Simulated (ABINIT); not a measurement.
## Single-point calculation, with input and output: C (part 1 of 2)

System: C (C2/m, 2 atoms in the cell).
Method: Kohn-Sham DFT of a periodic cell, PBE-EpsX, SG15 NC PBE v1.2, no spin polarisation (ABINIT 10.8.3).

The structure derives from a Materials Project entry.

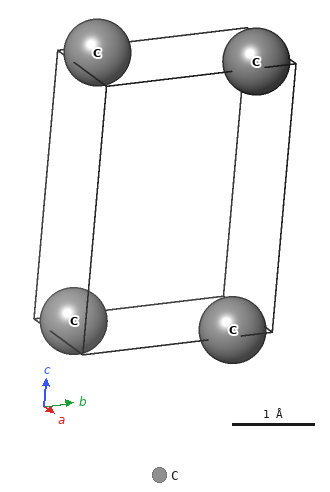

**Figure 1.** The structure (ball-and-stick view of the reduced cell, seen slightly off an axis). An atom can appear more than once, as a periodic image.

## Input file
```
# Pseudopotentials
pp_dirpath "./"
pseudos "C_ONCV_PBE-1.2.upf"

# Structure
acell 3*1.0
rprim
     4.0200527600    -2.3211174153     0.0000000000
     4.0200527600     2.3211174153     0.0000000000
    -2.6060639092     0.0000000000     6.6193895097
ntypat 1
znucl 6
natom 2
typat 1 1
xred
     0.1666444700     0.1666444700     0.9999069600
     0.8333555300     0.8333555300     0.0000930400
chkprim 0
chksymtnons 0
tolsym 1.0e-6

# Plane-wave basis
ecut 816.341587 eV

# k points
kptopt 1
ngkpt 6 6 4
nshiftk 1
shiftk 0.0 0.0 0.0

# Exchange and correlation
ixc 41
hyb_mixing 0.0892

# Bands and occupations
nband 8
occopt 3
tsmear 0.00183747

# SCF cycle
nstep 60
toldfe 1.0e-7

# Output
iomode 3
prtwf 0
prtden 0
prteig 0
prtebands 0
enunit 1
prtvol 2
```

Launched with:
```bash
mpirun --bind-to none -np 4 abinit run.abi > log 2>&1
```

## The program's output
```
.Version 10.8.3 of ABINIT
 Symmetries : space group C2/m (# 12); Bravais mC (1-face-center monocl.)
================================================================================
 Values of the parameters that define the memory need of the present run
     intxc =       0    ionmov =       0      iscf =       7    lmnmax =       4
     lnmax =       4     mgfft =      36  mpssoang =       2    mqgrid =    3001
     natom =       2  nloc_mem =       1    nspden =       1   nspinor =       1
    nsppol =       1      nsym =       4    n1xccc =       0    ntypat =       1
    occopt =       3   xclevel =       2
       mpw =         984          nfft =       20736          nkpt =          47
================================================================================
================================================================================

--------------------------------------------------------------------------------
------------- Echo of variables that govern the present computation ------------
--------------------------------------------------------------------------------
 -outvars: echo values of preprocessed input variables --------
            acell      1.0000000000E+00  1.0000000000E+00  1.0000000000E+00 Bohr
              amu      1.20110000E+01
          chkprim           0
      chksymtnons           0
             ecut      3.00000000E+01 Hartree
           enunit           1
   hyb_mixing          8.9200000000E-02
              ixc          41
         kptrlatt        6    0    0      0    6    0      0    0    4
          kptrlen      2.78521591E+01
            natom           2
            nband           8
          nbandhf           8
            ngfft          24      24      36
             nkpt          47
           nkpthf         144
            nstep          60
             nsym           4
           ntypat           1
           occopt           3
           prtden           0
        prtebands           0
           prteig           0
           prtvol           2
            prtwf           0
            rprim      4.0200527600E+00 -2.3211174153E+00  0.0000000000E+00
                       4.0200527600E+00  2.3211174153E+00  0.0000000000E+00
                      -2.6060639092E+00  0.0000000000E+00  6.6193895097E+00
          spgroup          12
           toldfe      1.00000000E-07 Hartree
           tolsym      1.00000000E-06
           tsmear      1.83747000E-03 Hartree
            typat      1  1
          usefock           1
           xangst     -6.6992899158E-01  4.4671392952E-17  3.5025041729E+00
                       3.5454999732E+00 -3.0522043086E-17  3.2590331029E-04
            xcart     -1.2659823179E+00  8.4416698342E-17  6.6187736417E+00
                       6.7000239287E+00 -5.7678302236E-17  6.1586799998E-04
             xred      1.6664447000E-01  1.6664447000E-01  9.9990696000E-01
                       8.3335553000E-01  8.3335553000E-01  9.3040000000E-05
            znucl        6.00000

================================================================================

 chkinp: Checking input parameters for consistency.

================================================================================
== DATASET  1 ==================================================================

--- !DatasetInfo
iteration_state: {dtset: 1, }
dimensions: {natom: 2, nkpt: 47, mband: 8, nsppol: 1, nspinor: 1, nspden: 1, mpw: 984, }
cutoff_energies: {ecut:  30.0, pawecutdg:  -1.0, }
electrons: {nelect:   8.00000000E+00, charge:   0.00000000E+00, occopt:   3.00000000E+00, tsmear:   1.83747000E-03, }
meta: {optdriver: 0, ionmov: 0, optcell: 0, iscf: 7, paral_kgb: 0, }
...

 Exchange-correlation functional for the present dataset will be:
  PBE0 with alpha=0.25

 Real(R)+Recip(G) space primitive vectors, cartesian coordinates (Bohr,Bohr^-1):
 R(1)=  4.0200528 -2.3211174  0.0000000  G(1)=  0.1243765 -0.2154135  0.0489672
 R(2)=  4.0200528  2.3211174  0.0000000  G(2)=  0.1243765  0.2154135  0.0489672
 R(3)= -2.6060639  0.0000000  6.6193895  G(3)=  0.0000000  0.0000000  0.1510713
 Unit cell volume ucvol=  1.2353124E+02 bohr^3
 Angles (23,13,12)=  1.08496630E+02  1.08496630E+02  6.00029689E+01 degrees

 getcut: wavevector=  0.0000  0.0000  0.0000  ngfft=  24  24  36
         ecut(hartree)=     30.000   => boxcut(ratio)=   2.05329

--- Pseudopotential description ------------------------------------------------
- pspini: atom type   1  psp file is ./C_ONCV_PBE-1.2.upf
12 -101130 1 -1 602                           pspcod,pspxc,lmax,lloc,mmax
     nproj     2     2

   3.63607095E+01                                ecore*ucvol(ha*bohr**3)
--------------------------------------------------------------------------------

================================================================================

--- !BeginCycle
iteration_state: {dtset: 1, }
solver: {iscf: 7, nstep: 60, nline: 4, wfoptalg: 0, }
tolerances: {toldfe: 1.00E-07, }
...

     iter   Etot(hartree)      deltaE(h)  residm     vres2
 ETOT  1  -11.115323194506    -1.112E+01 1.318E-01 1.318E+02
 ETOT  2  -11.397112212462    -2.818E-01 5.576E-03 7.392E+00
 ETOT  3  -11.398438860216    -1.327E-03 2.480E-03 3.660E-01
 ETOT  4  -11.398490445252    -5.159E-05 1.581E-03 2.999E-02
 ETOT  5  -11.398493411896    -2.967E-06 4.225E-04 1.646E-04
 ETOT  6  -11.398493607114    -1.952E-07 1.385E-03 1.076E-05
 ETOT  7  -11.398493638765    -3.165E-08 3.045E-04 6.424E-08
 ETOT  8  -11.398493647931    -9.167E-09 9.455E-04 2.366E-09

 At SCF step    8, etot is converged :
  for the second time, diff in etot=  9.167E-09 < toldfe=  1.000E-07

 Cartesian components of stress tensor (hartree/bohr^3)
  sigma(1 1)=  6.18104450E-05  sigma(3 2)=  0.00000000E+00
  sigma(2 2)=  6.89812513E-05  sigma(3 1)=  2.26491196E-06
  sigma(3 3)=  7.45441233E-05  sigma(2 1)=  0.00000000E+00

--- !ResultsGS
iteration_state: {dtset: 1, }
comment   : Summary of ground state results
lattice_vectors:
- [  4.0200528,  -2.3211174,   0.0000000, ]
- [  4.0200528,   2.3211174,   0.0000000, ]
- [ -2.6060639,   0.0000000,   6.6193895, ]
lattice_lengths: [   4.64203,    4.64203,    7.11392, ]
lattice_angles: [108.497, 108.497,  60.003, ] # degrees, (23, 13, 12)
lattice_volume:   1.2353124E+02
convergence: {deltae: -9.167E-09, res2:  2.366E-09, residm:  9.455E-04, diffor: null, }
etotal    :  -1.13984936E+01
entropy   :   0.00000000E+00
fermie    :   2.05226817E-01
cartesian_stress_tensor: # hartree/bohr^3
- [  6.18104450E-05,   0.00000000E+00,   2.26491196E-06, ]
- [  0.00000000E+00,   6.89812513E-05,   0.00000000E+00, ]
- [  2.26491196E-06,   0.00000000E+00,   7.45441233E-05, ]
pressure_GPa:  -2.0137E+00
xred      :
- [  1.6664E-01,   1.6664E-01,   9.9991E-01,  C]
- [  8.3336E-01,   8.3336E-01,   9.3040E-05,  C]
cartesian_forces: # hartree/bohr
- [  9.57398858E-05,  -5.71669383E-21,  -1.08707765E-03, ]
- [ -9.57398858E-05,   5.71669383E-21,   1.08707765E-03, ]
force_length_stats: {min:   1.09128545E-03, max:   1.09128545E-03, mean:   1.09128545E-03, }
...

 Integrated electronic density in atomic spheres:
 ------------------------------------------------
 Atom  Sphere_radius  Integrated_density
    1        2.00000          4.81766289
    2        2.00000          4.81766289
================================================================================

 ----iterations are completed or convergence reached----

 Mean square residual over all n,k,spin=   34.748E-07; max=  94.547E-05
   0.0000  0.0000  0.0000    1  7.76659E-07 kpt; spin; max resid(k); each band:
  1.10E-12 9.13E-15 2.12E-15 3.96E-13 7.51E-13 4.16E-13 4.70E-13 7.77E-07
   0.1667  0.0000  0.0000    1  2.71609E-10 kpt; spin; max resid(k); each band:
  1.04E-12 4.40E-14 2.36E-13 4.58E-13 7.56E-13 1.34E-13 3.84E-12 2.72E-10
   0.3333  0.0000  0.0000    1  4.35684E-05 kpt; spin; max resid(k); each band:
  9.32E-13 5.07E-13 3.98E-13 1.53E-13 3.33E-13 1.39E-12 5.77E-13 4.36E-05
   0.5000  0.0000  0.0000    1  2.29473E-12 kpt; spin; max resid(k); each band:
  1.02E-12 3.61E-13 3.96E-13 1.50E-13 2.81E-13 1.06E-13 1.51E-12 2.29E-12
   0.1667  0.1667  0.0000    1  1.71404E-10 kpt; spin; max resid(k); each band:
  9.91E-13 1.38E-13 3.81E-13 1.82E-15 7.73E-13 2.82E-13 3.69E-12 1.71E-10
   0.3333  0.1667  0.0000    1  1.31227E-12 kpt; spin; max resid(k); each band:
  9.42E-13 4.28E-13 2.51E-13 2.75E-13 1.39E-13 8.80E-13 8.46E-13 1.31E-12
   0.5000  0.1667  0.0000    1  8.25356E-08 kpt; spin; max resid(k); each band:
  7.68E-13 5.17E-13 4.29E-13 3.67E-13 2.79E-13 1.21E-12 1.85E-12 8.25E-08
  -0.3333  0.1667  0.0000    1  9.85903E-10 kpt; spin; max resid(k); each band:
  9.00E-13 2.74E-13 4.15E-13 1.00E-13 1.66E-13 1.25E-12 7.32E-13 9.86E-10
  -0.1667  0.1667  0.0000    1  1.03267E-12 kpt; spin; max resid(k); each band:
  1.03E-12 4.59E-14 3.63E-13 9.79E-15 8.15E-13 1.31E-13 5.91E-13 7.97E-13
   0.3333  0.3333  0.0000    1  9.45469E-04 kpt; spin; max resid(k); each band:
  8.86E-13 4.37E-13 2.72E-15 4.83E-13 2.27E-13 2.52E-13 1.05E-12 9.45E-04
   0.5000  0.3333  0.0000    1  1.76959E-07 kpt; spin; max resid(k); each band:
  7.61E-13 4.93E-13 7.53E-14 6.16E-13 2.41E-13 2.24E-12 1.53E-12 1.77E-07
  -0.3333  0.3333  0.0000    1  8.58513E-06 kpt; spin; max resid(k); each band:
  8.79E-13 1.33E-13 4.27E-13 5.93E-12 5.73E-12 1.19E-12 7.55E-10 8.59E-06
   0.5000  0.5000  0.0000    1  5.37436E-12 kpt; spin; max resid(k); each band:
  1.95E-13 4.74E-13 2.10E-15 6.72E-13 3.24E-13 1.73E-13 1.49E-12 5.37E-12
   0.0000  0.0000  0.2500    1  1.07619E-07 kpt; spin; max resid(k); each band:
  8.48E-13 4.27E-13 2.09E-15 3.79E-13 9.22E-13 4.40E-13 6.96E-13 1.08E-07
   0.1667  0.0000  0.2500    1  3.18687E-10 kpt; spin; max resid(k); each band:
  7.56E-13 5.46E-13 2.40E-13 4.53E-13 1.14E-12 3.39E-13 2.25E-11 3.19E-10
   0.3333  0.0000  0.2500    1  1.71902E-07 kpt; spin; max resid(k); each band:
  6.28E-13 6.27E-13 4.04E-13 7.23E-13 2.61E-13 2.72E-13 2.72E-12 1.72E-07
   0.5000  0.0000  0.2500    1  6.13363E-12 kpt; spin; max resid(k); each band:
  8.80E-13 2.39E-13 3.95E-13 4.31E-13 1.47E-13 1.15E-13 1.42E-12 6.13E-12
  -0.3333  0.0000  0.2500    1  1.06749E-04 kpt; spin; max resid(k); each band:
  9.28E-13 2.39E-13 4.46E-13 2.38E-13 1.18E-13 1.19E-12 9.96E-13 1.07E-04
  -0.1667  0.0000  0.2500    1  1.54423E-10 kpt; spin; max resid(k); each band:
  9.38E-13 2.73E-13 2.38E-13 4.58E-13 9.01E-13 3.35E-13 3.06E-12 1.54E-10
   0.1667  0.1667  0.2500    1  1.32382E-10 kpt; spin; max resid(k); each band:
  6.41E-13 7.15E-13 4.25E-13 2.00E-15 6.79E-13 1.12E-12 1.94E-11 1.32E-10
   0.3333  0.1667  0.2500    1  3.56203E-12 kpt; spin; max resid(k); each band:
  4.62E-13 4.48E-13 2.43E-13 7.64E-13 1.35E-13 1.24E-12 1.26E-12 3.56E-12
   0.5000  0.1667  0.2500    1  4.48093E-11 kpt; spin; max resid(k); each band:
  4.17E-13 6.02E-13 4.52E-13 7.81E-13 4.81E-13 2.80E-13 1.28E-12 4.48E-11
  -0.3333  0.1667  0.2500    1  7.49612E-09 kpt; spin; max resid(k); each band:
  8.10E-13 2.23E-13 4.70E-13 4.36E-13 1.96E-13 1.65E-12 2.40E-12 7.50E-09
  -0.1667  0.1667  0.2500    1  1.13605E-12 kpt; spin; max resid(k); each band:
  8.07E-13 5.43E-14 3.67E-13 4.53E-13 8.28E-14 1.14E-12 7.49E-13 3.06E-13
   0.3333  0.3333  0.2500    1  1.32642E-05 kpt; spin; max resid(k); each band:
  3.88E-13 8.93E-13 6.32E-15 9.96E-13 2.38E-13 4.12E-13 1.28E-11 1.33E-05
   0.5000  0.3333  0.2500    1  1.67373E-11 kpt; spin; max resid(k); each band:
  3.72E-13 8.80E-13 5.61E-14 7.85E-13 4.13E-13 3.27E-13 1.51E-12 1.67E-11
  -0.3333  0.3333  0.2500    1  2.12848E-06 kpt; spin; max resid(k); each band:
  9.22E-13 4.95E-13 3.66E-13 1.31E-11 1.30E-11 6.74E-13 1.21E-10 2.13E-06
  -0.1667  0.3333  0.2500    1  3.65245E-11 kpt; spin; max resid(k); each band:
  6.12E-13 6.17E-13 4.63E-13 6.06E-13 5.75E-14 5.14E-13 1.14E-12 3.65E-11
   0.5000  0.5000  0.2500    1  7.29428E-12 kpt; spin; max resid(k); each band:
  4.22E-13 3.26E-13 3.36E-15 3.49E-13 2.09E-13 1.26E-13 1.34E-12 7.29E-12
  -0.3333  0.5000  0.2500    1  4.60262E-10 kpt; spin; max resid(k); each band:
  1.01E-12 4.17E-13 5.21E-14 3.45E-13 4.54E-13 9.59E-13 1.44E-12 4.60E-10
  -0.1667  0.5000  0.2500    1  3.30719E-10 kpt; spin; max resid(k); each band:
  1.02E-12 2.88E-13 4.45E-13 3.15E-13 3.14E-13 8.18E-13 1.02E-12 3.31E-10
  -0.3333 -0.3333  0.2500    1  8.87016E-06 kpt; spin; max resid(k); each band:
```
